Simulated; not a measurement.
# TaC: density of states, PBE and LDA

TaC, cubic, space group Fm3̄m (No. 225); a = 4.446 Å. The same cell was run with PBE and LDA. Each set counts from its own Fermi level. Curves are smoothed (Gaussian, σ = 0.1 eV).

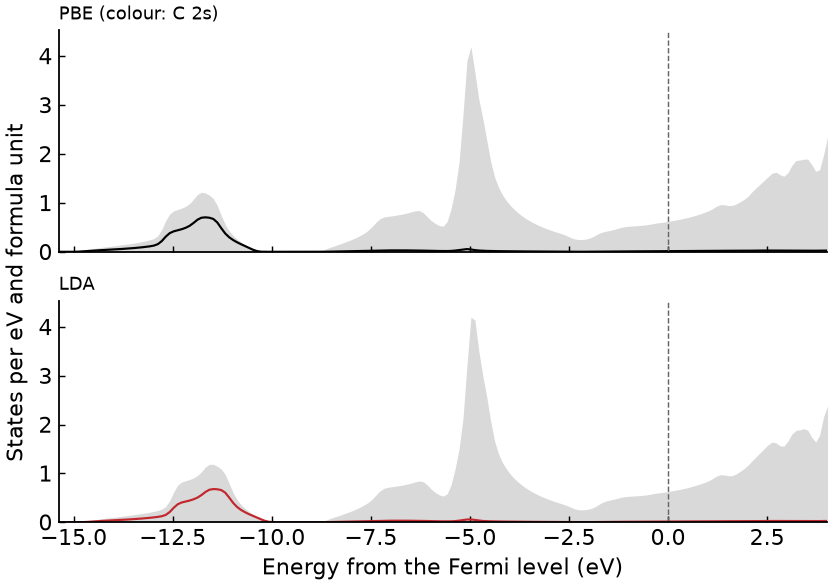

Means are taken over the group of filled bands that holds most of a shell.

| level | states at the Fermi level (per eV and formula unit) | mean energy of filled C 2s (eV) | mean energy of filled C 2p (eV) | mean energy of filled Ta 5d (eV) |
| --- | --- | --- | --- | --- |
| PBE | 0.62 | −11.97 | −4.63 | −4.25 |
| LDA | 0.63 | −11.75 | −4.58 | −4.22 |

Counted from the Fermi level, the filled C 2s states lie at −11.75 eV on average with LDA and at −11.97 eV with PBE.

Spin–orbit coupling is left out; with Ta it would split and shift some states.

Unless a measurement is named, the values are calculated.

Wall times of the underlying runs (SCF, bands and DOS, TaC, 2 atoms, k-mesh 14×14×14, cutoff 420 eV, dense mesh 26×26×26), all on 2 threads of Arm Neoverse V2, shared host:

| level | wall time |
| --- | --- |
| PBE | 4.5 s |
| LDA | 4.4 s |
